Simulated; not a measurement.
# CdAs₂: zone-centre modes as displacements

CdAs₂ in the tetragonal space group I4₁22, a = 7.952 Å and c = 4.665 Å. Drawn are three of the zone-centre modes. The arrows give direction and relative size of each atom's displacement. Modes computed with PBEsol by linear response (a plane-wave cutoff of 420 eV and 8 × 8 × 8 k-points), at the computed lattice constants.

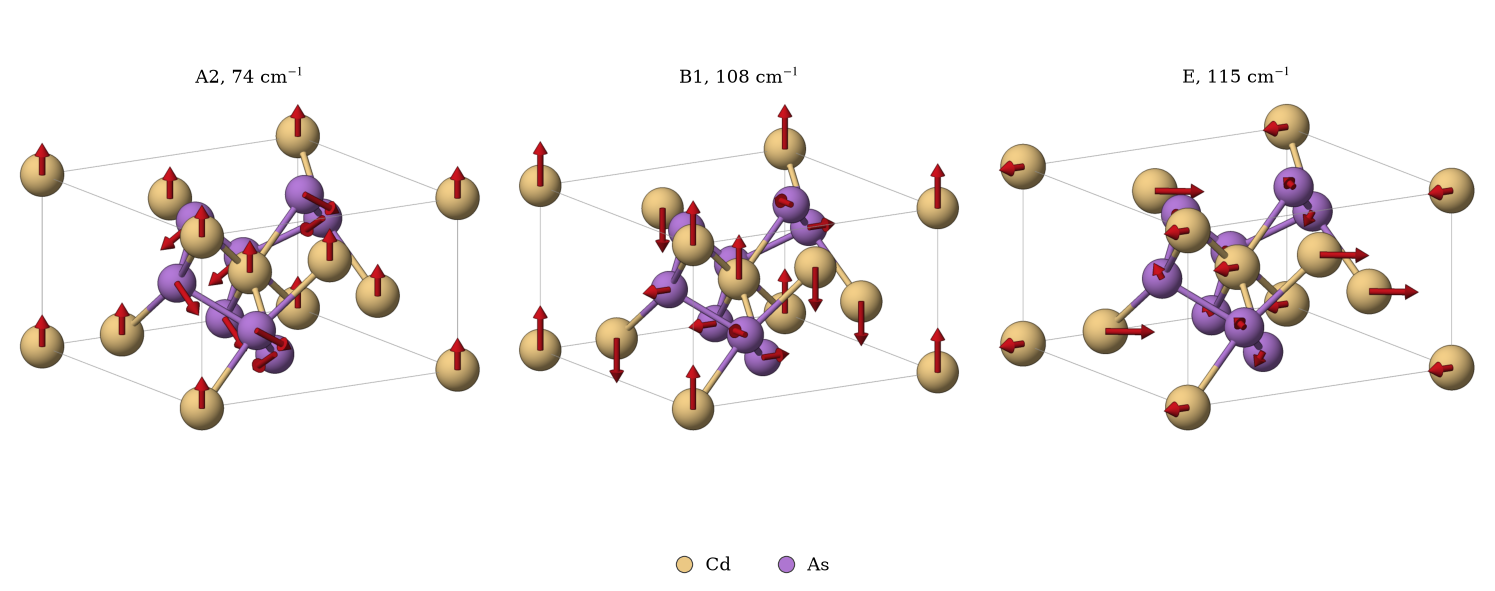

- The A2 mode at 74 cm⁻¹: As has 74 % of the kinetic energy. It absorbs infrared light.
- The B1 mode at 108 cm⁻¹: Cd has 62 % of the kinetic energy. It absorbs no infrared light.
- The E mode at 115 cm⁻¹ is twofold, so the motion can also point elsewhere; in it Cd has 79 % of the kinetic energy. It absorbs infrared light.
- For polar vibrations these are the transverse frequencies; the longitudinal partner, which the crystal's own electric field lifts, lies higher.

Cost of the run (DFPT phonons, PBEsol, CdAs2, 6 atoms, k-mesh 8×8×8, cutoff 420 eV): 47 min of wall time on 4 threads of AMD EPYC 7571, shared host.
